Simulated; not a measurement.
## Geometry relaxation of Ti6Al6O (part 1 of 2)

Ti6Al6O (slab, 13 atoms in the cell), computed with DFT PBE, scalar-relativistic, plane waves, PAW, PAW set soft_1, no spin polarisation.

The structure derives from an entry of the Crystallography Open Database. The input holds or restrains some coordinates. Forces given for the steps count only the free coordinates. Figures and captions count atoms from 1; the log counts them from 0 in places.

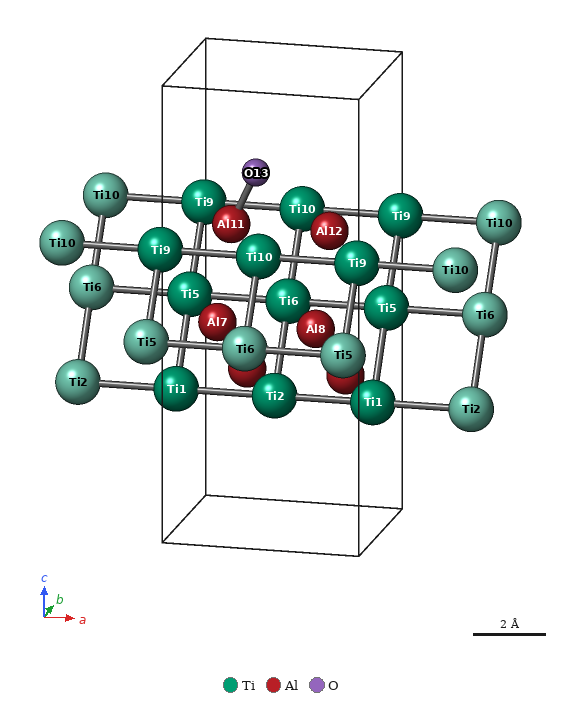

The input geometry (ball-and-stick view of the cell of the calculation, with the vacuum cut short, seen slightly off an axis; neighbours outside the cell are drawn fainter; atoms are numbered from 1 in the order of the input). An atom can appear more than once, as a periodic image.

The input
```yaml
crystal:
  lattice:
    - [5.6437148484, 0.0, 0.0]
    - [0.0, 4.9580382202, 0.0]
    - [0.0, 0.0, 20.1871503241]
  atoms:
    - { symbol: Ti, position: [0.0, 0.32392942, 0.198145847] }
    - { symbol: Ti, position: [0.5, 0.32392942, 0.198145847] }
    - { symbol: Al, position: [0.25, 0.82392942, 0.198145847] }
    - { symbol: Al, position: [0.75, 0.82392942, 0.198145847] }
    - { symbol: Ti, position: [0.0, 0.6376472326, 0.3123548605] }
    - { symbol: Ti, position: [0.5, 0.6376472326, 0.3123548605] }
    - { symbol: Al, position: [0.25, 0.1401678783, 0.3113266784] }
    - { symbol: Al, position: [0.75, 0.1401678783, 0.3113266784] }
    - { symbol: Ti, position: [0.0, 0.9594831316, 0.4225709848] }
    - { symbol: Ti, position: [0.5, 0.9594831316, 0.4225709848] }
    - { symbol: Al, position: [0.25, 0.4565330558, 0.4303306898] }
    - { symbol: Al, position: [0.75, 0.4565330558, 0.4303306898] }
    - { symbol: O, position: [0.375, 0.4565330558, 0.5066685242] }
basis:
  ecutwfc: 420
kpoints:
  mp_grid: { grid: [5, 6, 1] }
hamiltonian:
  xc: pbe
  pseudopotentials: { kind: paw, paw: { folder: soft_1 } }
scf:
  occupations: { method: gaussian, width: 0.1 }
output:
  forces: true
  eigenvalues: true
  write_density: true
  write_potential: true
  elf: true
  volumetric_format: npy
relax:
  adjacent_minimum: "off"
  f_tol: 0.025
  max_steps: 16
  constraints:
    - { sites: [0, 1, 2, 3, 4, 5, 6, 7, 8, 9, 10, 11] }
    - { sites: [12], fix: xy }
efield:
  axis: 3
  dipole_correction: true
  ramp_width: 0.04
```

Machine: 4 threads of Arm Neoverse N1, 98 GiB of memory available, shared host.

Launch command:
```bash
dft run input.yaml --threads 4 --pin off --max-ram 12288MiB --backend cpu --events-out ev --progress --plain --runs-dir out
```

Output
```
Engine: dft, aarch64-unknown-linux-gnu
Pseudopotentials: kind: paw
Pseudopotential: Ti, paw, valence charge 12, recommended cutoff 420 eV (normal), [file]
Pseudopotential: Al, paw, valence charge 3, recommended cutoff 420 eV (normal), [file]
Pseudopotential: O, paw, valence charge 6, recommended cutoff 420 eV (normal), [file]
Functional definition: PBE
  parameter kappa = 0.804
  parameter beta = 0.06672455060314922
  exchange = pbe_x(kappa = kappa, mu = beta*pi^2/3)
  correlation = pbe_c(beta = beta)
Crystal: 13 atoms, lattice volume = 564.872 Å³
Basis set: ecut = 420 eV, 11073 PW (Γ), exchange–correlation on 80×72×270 points (8 copies of the dense FFT grid, shifted against one another)
Bands: 61, of which v1, the nominal top of the filled ones, is band 48 counted from 1 (47 counted from 0)
Symmetry: 1 space group operations
Space group: P1 (ITA 1), of the structure as read, at distance tolerance 8.3e-5 Å
k-points: 16 of 30 (time reversal used)
Non-local potential: Ti, projectors of the file, l = 0: 3, l = 1: 2, l = 2: 3, l = 3: 1
Non-local potential: Al, projectors of the file, l = 0: 2, l = 1: 2, l = 2: 1
Non-local potential: O, projectors of the file, l = 0: 2, l = 1: 2, l = 2: 1
PAW form: soft (Blöchl's): semilocal exchange-correlation on the pseudo side does not see the compensation charge
PAW one-centre angular grid: Ti, 590 points (default); XC on 64 Gauss nodes
PAW one-centre angular grid: Al, 110 points (default); XC on 64 Gauss nodes
PAW one-centre angular grid: O, 110 points (default); XC on 64 Gauss nodes
Initial density: superposition of atomic densities (neutral atoms: chi_scale 0, normalization atom)
Initial wavefunctions: pseudopotential atomic-orbital guess
Functional: x = pbe(κ = 0.804, μ = 0.2195149727645171), c = pbe(β = 0.06672455060314922)
SCF iter   1: F=—  HF=-18795.886171 eV  |F-HF|=—  |Δ(HF+E_count)|=         —  Δρ=5.26e-2  dr2=5.35e1  ethr=3.10e-3  p=-0.000 e·Å  D=-2.79e-7 V/Å  ΔV_dip=0.00 eV  dr2_dipole=3.11e0  V_vac-E_F(+/−)=7.72/7.72 eV  ⟨swp⟩=8.7  Hψ=5143  notcnv=0
efield: sawtooth ramp at fractional position 0.8324 (placed from the atoms, in the widest stretch of the axis that holds none; the zero of the levels goes with the place), width 0.0400; the density the first Hamiltonian is built on has a dipole p = -0.000 e·Å; the dipole correction subtracts the counter field D = -2.79e-7 V/Å, which shifts the + side's vacuum level by +0.00 eV against the − side's; the planar-averaged density in the ramp window peaks in size at 7.9e-7 e/Å³
preconditioner: auto → LDOS  [metal: Δε(μ)=0.019 eV  Ē_g=4.107 eV  σ=0.100 eV  W_gap=0.11  n_scr=84 (ndim 8)  ℏωp=10.6 eV  f_vac=0.522  D(μ)=9.08/eV (n_scr^D=46)  β→1.0]
SCF iter   2: F=—  HF=-18792.942062 eV  |F-HF|=—  |Δ(HF+E_count)|=    2.94e0  Δρ=8.05e-2  dr2=1.05e2  ethr=3.10e-3  p=-0.376 e·Å  D=-1.20e-1 V/Å  ΔV_dip=2.43 eV  dr2_dipole=2.31e1  V_vac-E_F(+/−)=5.87/3.44 eV  ⟨swp⟩=4.4  Hψ=2675  notcnv=0  defer=76  recentre
SCF iter   3: F=—  HF=-18789.447095 eV  |F-HF|=—  |Δ(HF+E_count)|=    3.49e0  Δρ=2.18e-2  dr2=9.47e0  ethr=3.10e-3  p=-0.118 e·Å  D=-3.77e-2 V/Å  ΔV_dip=0.76 eV  dr2_dipole=8.39e-1  V_vac-E_F(+/−)=6.62/5.86 eV  ⟨swp⟩=4.1  Hψ=2603  notcnv=0  defer=64
SCF iter   4: F=—  HF=-18788.569327 eV  |F-HF|=—  |Δ(HF+E_count)|=   8.78e-1  Δρ=5.71e-3  dr2=2.76e-1  ethr=3.10e-3  p=-0.231 e·Å  D=-7.38e-2 V/Å  ΔV_dip=1.49 eV  dr2_dipole=1.61e-2  V_vac-E_F(+/−)=5.89/4.40 eV  ⟨swp⟩=2.4  Hψ=1589  notcnv=0  defer=64
SCF iter   5: F=—  HF=-18788.544708 eV  |F-HF|=—  |Δ(HF+E_count)|=   2.46e-2  Δρ=1.81e-3  dr2=1.74e-2  ethr=2.88e-4  p=-0.242 e·Å  D=-7.77e-2 V/Å  ΔV_dip=1.57 eV  dr2_dipole=3.88e-5  V_vac-E_F(+/−)=5.87/4.31 eV  ⟨swp⟩=2.5  Hψ=1603  notcnv=0  defer=64
SCF iter   6: F=—  HF=-18788.553560 eV  |F-HF|=—  |Δ(HF+E_count)|=   8.85e-3  Δρ=9.04e-4  dr2=1.07e-2  ethr=1.81e-5  p=-0.249 e·Å  D=-7.96e-2 V/Å  ΔV_dip=1.61 eV  dr2_dipole=1.16e-3  V_vac-E_F(+/−)=5.85/4.24 eV  ⟨swp⟩=3.2  Hψ=2002  notcnv=0  defer=64
SCF iter   7: F=—  HF=-18788.553891 eV  |F-HF|=—  |Δ(HF+E_count)|=   3.31e-4  Δρ=4.01e-4  dr2=1.68e-3  ethr=1.12e-5  p=-0.250 e·Å  D=-7.99e-2 V/Å  ΔV_dip=1.61 eV  dr2_dipole=3.11e-4  V_vac-E_F(+/−)=5.83/4.22 eV  ⟨swp⟩=2.7  Hψ=1383  notcnv=0  defer=64
SCF iter   8: F=—  HF=-18788.554033 eV  |F-HF|=—  |Δ(HF+E_count)|=   1.43e-4  Δρ=1.94e-4  dr2=4.95e-4  ethr=1.75e-6  p=-0.249 e·Å  D=-7.96e-2 V/Å  ΔV_dip=1.61 eV  dr2_dipole=1.35e-4  V_vac-E_F(+/−)=5.82/4.22 eV  ⟨swp⟩=2.2  Hψ=1233  notcnv=0  defer=64
SCF iter   9: F=—  HF=-18788.554097 eV  |F-HF|=—  |Δ(HF+E_count)|=   6.40e-5  Δρ=6.02e-5  dr2=3.04e-5  ethr=5.16e-7  p=-0.247 e·Å  D=-7.92e-2 V/Å  ΔV_dip=1.60 eV  dr2_dipole=1.22e-6  V_vac-E_F(+/−)=5.82/4.22 eV  ⟨swp⟩=2.1  Hψ=1088  notcnv=0  defer=64
SCF iter  10: F=-18788.554113 eV  HF=-18788.554111 eV  |F-HF|=1.65e-6  |Δ(HF+E_count)|=   1.38e-5  Δρ=2.55e-5  dr2=6.29e-6  ethr=1.63e-8  p=-0.247 e·Å  D=-7.92e-2 V/Å  ΔV_dip=1.60 eV  dr2_dipole=9.29e-7  V_vac-E_F(+/−)=5.82/4.22 eV  ⟨swp⟩=27.7  Hψ=11334  notcnv=0
SCF 1 converged in 10 iterations: F = -18788.554113 eV  dr2 = 6.29e-6
  greatest PAW one-centre occupation: 0.999 electrons in one spin orbital (limit 2), on the Ti atom at site 1 (counted from 0), in its partial waves of l = 0
relax step   1: F+E_penalty+E_count = -18788.55411269 eV  Δ(F+E_penalty+E_count) = +0.000e0 eV  max|allowed force component| = 4.153e-1 eV/Å  Δτ_max = 0.0000 Å  (10 SCF iters, dr2 threshold 1.56e-5 eV, accepted)
Initial density: handed on by an earlier stage of this run
Initial wavefunctions: those handed on with the density
iter 1 solved again at ethr=1.13e-6 eV; its pass at ethr=3.10e-3 eV (dr2=1.09e-3 eV) is discarded
SCF iter   1: F=—  HF=-18788.556830 eV  |F-HF|=—  |Δ(HF+E_count)|=         —  Δρ=4.16e-4  dr2=9.90e-4  ethr=1.13e-6  p=-0.247 e·Å  D=-7.92e-2 V/Å  ΔV_dip=1.60 eV  dr2_dipole=3.77e-5  V_vac-E_F(+/−)=5.82/4.22 eV  ⟨swp⟩=2.0  Hψ=2540  notcnv=0
efield: sawtooth ramp at fractional position 0.8324 (handed on by an earlier solve), width 0.0400; the density the first Hamiltonian is built on has a dipole p = -0.247 e·Å; the dipole correction subtracts the counter field D = -7.92e-2 V/Å, which shifts the + side's vacuum level by +1.60 eV against the − side's; the planar-averaged density in the ramp window peaks in size at 2.1e-6 e/Å³
preconditioner: auto → LDOS  [metal: Δε(μ)=0.033 eV  Ē_g=3.495 eV  σ=0.100 eV  W_gap=0.18  n_scr=84 (ndim 8)  ℏωp=10.6 eV  f_vac=0.545  D(μ)=15.49/eV (n_scr^D=100)  β→1.0]
SCF iter   2: F=—  HF=-18788.556670 eV  |F-HF|=—  |Δ(HF+E_count)|=   1.60e-4  Δρ=1.20e-4  dr2=6.37e-5  ethr=1.03e-6  p=-0.244 e·Å  D=-7.82e-2 V/Å  ΔV_dip=1.58 eV  dr2_dipole=1.09e-6  V_vac-E_F(+/−)=5.80/4.22 eV  ⟨swp⟩=2.0  Hψ=1290  notcnv=0
SCF iter   3: F=-18788.556675 eV  HF=-18788.556676 eV  |F-HF|=5.40e-7  |Δ(HF+E_count)|=   5.53e-6  Δρ=2.02e-5  dr2=3.05e-6  ethr=1.12e-8  p=-0.245 e·Å  D=-7.84e-2 V/Å  ΔV_dip=1.58 eV  dr2_dipole=3.57e-8  V_vac-E_F(+/−)=5.80/4.22 eV  ⟨swp⟩=19.6  Hψ=10354  notcnv=0
SCF 2 converged in 3 iterations: F = -18788.556675 eV  dr2 = 3.05e-6
relax step   2: F+E_penalty+E_count = -18788.55667509 eV  Δ(F+E_penalty+E_count) = -2.562e-3 eV  max|allowed force component| = 2.357e-1 eV/Å  Δτ_max = 0.0079 Å  (3 SCF iters, dr2 threshold 1.08e-5 eV, accepted)
SCF iter   1: F=—  HF=-18788.558115 eV  |F-HF|=—  |Δ(HF+E_count)|=         —  Δρ=5.50e-4  dr2=1.67e-3  ethr=1.74e-5  p=-0.245 e·Å  D=-7.84e-2 V/Å  ΔV_dip=1.58 eV  dr2_dipole=4.04e-5  V_vac-E_F(+/−)=5.80/4.22 eV  ⟨swp⟩=2.0  Hψ=1595  notcnv=0
efield: sawtooth ramp at fractional position 0.8324 (handed on by an earlier solve), width 0.0400; the density the first Hamiltonian is built on has a dipole p = -0.245 e·Å; the dipole correction subtracts the counter field D = -7.84e-2 V/Å, which shifts the + side's vacuum level by +1.58 eV against the − side's; the planar-averaged density in the ramp window peaks in size at 2.1e-6 e/Å³
preconditioner: auto → LDOS  [metal: Δε(μ)=0.032 eV  Ē_g=3.499 eV  σ=0.100 eV  W_gap=0.17  n_scr=84 (ndim 8)  ℏωp=10.6 eV  f_vac=0.546  D(μ)=15.48/eV (n_scr^D=100)  β→1.0]
SCF iter   2: F=—  HF=-18788.557827 eV  |F-HF|=—  |Δ(HF+E_count)|=   2.88e-4  Δρ=1.64e-4  dr2=1.22e-4  ethr=1.74e-6  p=-0.241 e·Å  D=-7.72e-2 V/Å  ΔV_dip=1.56 eV  dr2_dipole=2.72e-6  V_vac-E_F(+/−)=5.78/4.22 eV  ⟨swp⟩=2.8  Hψ=1534  notcnv=0
SCF iter   3: F=—  HF=-18788.557832 eV  |F-HF|=—  |Δ(HF+E_count)|=   4.43e-6  Δρ=2.55e-5  dr2=4.92e-6  ethr=1.27e-7  p=-0.242 e·Å  D=-7.75e-2 V/Å  ΔV_dip=1.56 eV  dr2_dipole=1.93e-7  V_vac-E_F(+/−)=5.78/4.22 eV  ⟨swp⟩=2.9  Hψ=1450  notcnv=0
SCF iter   4: F=-18788.557832 eV  HF=-18788.557832 eV  |F-HF|=1.25e-7  |Δ(HF+E_count)|=   5.39e-7  Δρ=6.34e-6  dr2=3.12e-7  ethr=3.62e-9  p=-0.242 e·Å  D=-7.74e-2 V/Å  ΔV_dip=1.56 eV  dr2_dipole=4.77e-10  V_vac-E_F(+/−)=5.78/4.22 eV  ⟨swp⟩=19.0  Hψ=9711  notcnv=0
SCF 3 converged in 4 iterations: F = -18788.557832 eV  dr2 = 3.12e-7
  Residual-converged pass: ⟨swp⟩=1.0  Hψ=1040  notcnv=0  max |occ|·‖R‖ = 7.0e-9 eV (tolerance 1.0e-8 eV)  dr2=3.12e-7  dr2_onsite=1.86e-8  max |Δocc| = 3.6e-11
relax step   3: F+E_penalty+E_count = -18788.55783241 eV  Δ(F+E_penalty+E_count) = -1.157e-3 eV  max|allowed force component| = 9.549e-3 eV/Å  Δτ_max = 0.0102 Å  (4 SCF iters, dr2 threshold 3.47e-6 eV, accepted)
iter 1 solved again at ethr=3.58e-10 eV; its pass at ethr=3.10e-3 eV (dr2=3.44e-7 eV) is discarded
SCF iter   1: F=—  HF=-18788.557805 eV  |F-HF|=—  |Δ(HF+E_count)|=         —  Δρ=6.55e-6  dr2=3.45e-7  ethr=3.58e-10  p=-0.242 e·Å  D=-7.74e-2 V/Å  ΔV_dip=1.56 eV  dr2_dipole=1.80e-9  V_vac-E_F(+/−)=5.78/4.22 eV  ⟨swp⟩=1.0  Hψ=2400  notcnv=0
efield: sawtooth ramp at fractional position 0.8324 (handed on by an earlier solve), width 0.0400; the density the first Hamiltonian is built on has a dipole p = -0.242 e·Å; the dipole correction subtracts the counter field D = -7.74e-2 V/Å, which shifts the + side's vacuum level by +1.56 eV against the − side's; the planar-averaged density in the ramp window peaks in size at 2.2e-6 e/Å³
preconditioner: auto → LDOS  [metal: Δε(μ)=0.009 eV  Ē_g=3.498 eV  σ=0.100 eV  W_gap=0.05  n_scr=84 (ndim 8)  ℏωp=10.6 eV  f_vac=0.546  D(μ)=15.49/eV (n_scr^D=100)  β→1.0]
SCF iter   2: F=—  HF=-18788.557832 eV  |F-HF|=—  |Δ(HF+E_count)|=   2.70e-5  Δρ=4.74e-6  dr2=1.74e-7  ethr=3.58e-10  p=-0.242 e·Å  D=-7.74e-2 V/Å  ΔV_dip=1.56 eV  dr2_dipole=1.55e-8  V_vac-E_F(+/−)=5.78/4.22 eV  ⟨swp⟩=2.0  Hψ=1683  notcnv=0
SCF iter   3: F=-18788.557833 eV  HF=-18788.557833 eV  |F-HF|=3.52e-8  |Δ(HF+E_count)|=   5.78e-8  Δρ=1.50e-6  dr2=1.81e-8  ethr=1.04e-10  p=-0.242 e·Å  D=-7.74e-2 V/Å  ΔV_dip=1.56 eV  dr2_dipole=4.29e-10  V_vac-E_F(+/−)=5.78/4.22 eV  ⟨swp⟩=11.6  Hψ=6883  notcnv=0
SCF 4 converged in 3 iterations: F = -18788.557833 eV  dr2 = 1.81e-8
relax step   4: F+E_penalty+E_count = -18788.55783258 eV  Δ(F+E_penalty+E_count) = -1.715e-7 eV  max|allowed force component| = 9.813e-3 eV/Å  Δτ_max = 0.0000 Å  (3 SCF iters, accepted)
```

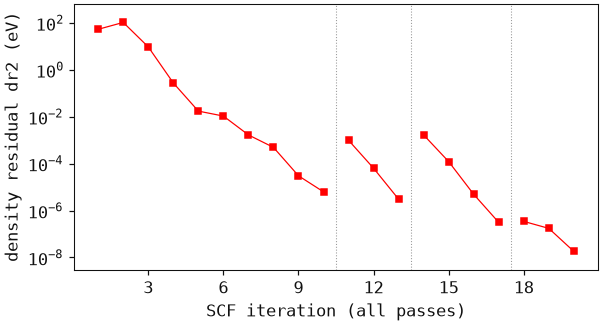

Convergence of the self-consistent field: density residual dr2 against the SCF iteration. The dotted lines part the SCF passes of the relaxation: geometry steps, rejected trials and re-solves on a re-selected basis. The passes take 10, 3, 4 and 3 iterations.

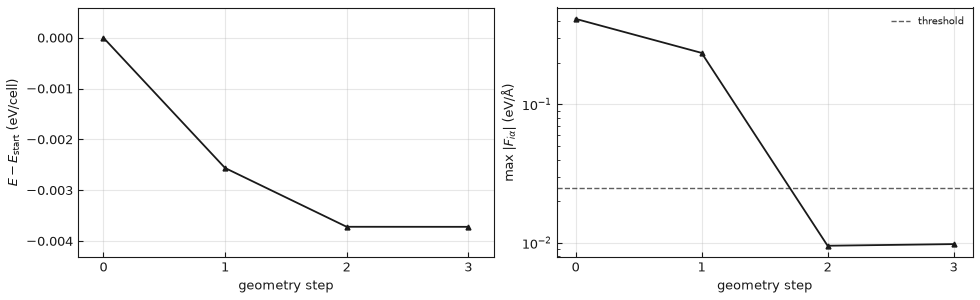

Progress of the restrained relaxation, step by step (the first geometry is step 0 here and step 1 in the log).

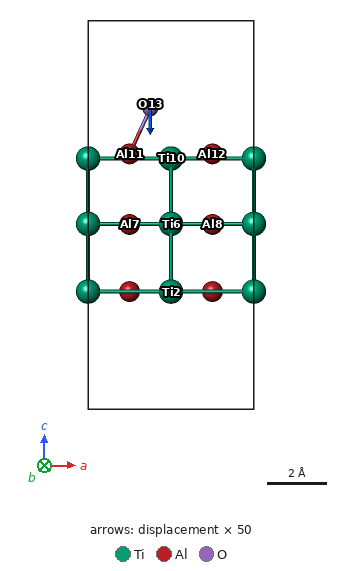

The starting structure with the displacements as blue arrows, magnified 50 times (ball-and-stick view of the cell of the calculation, with the vacuum cut short, along the b axis). The energy falls by 3.7 meV per cell of the calculation in 3 geometry steps. The largest force component goes from 0.42 to 0.0098 eV/Å. The atom that moves furthest is O13 (0.018 Å). Ti and Al stay in place. The cell doesn't change. Distances before and after: Al11–O13 1.695 → 1.678 Å. (Atoms are counted from 1 in the order of the input.)

Run time: the PBE relaxation behind this (13 atoms in its input) took 2.1 min of wall time on 4 threads of Arm Neoverse N1. The machine was shared, so the time is rough. The program was a development build.
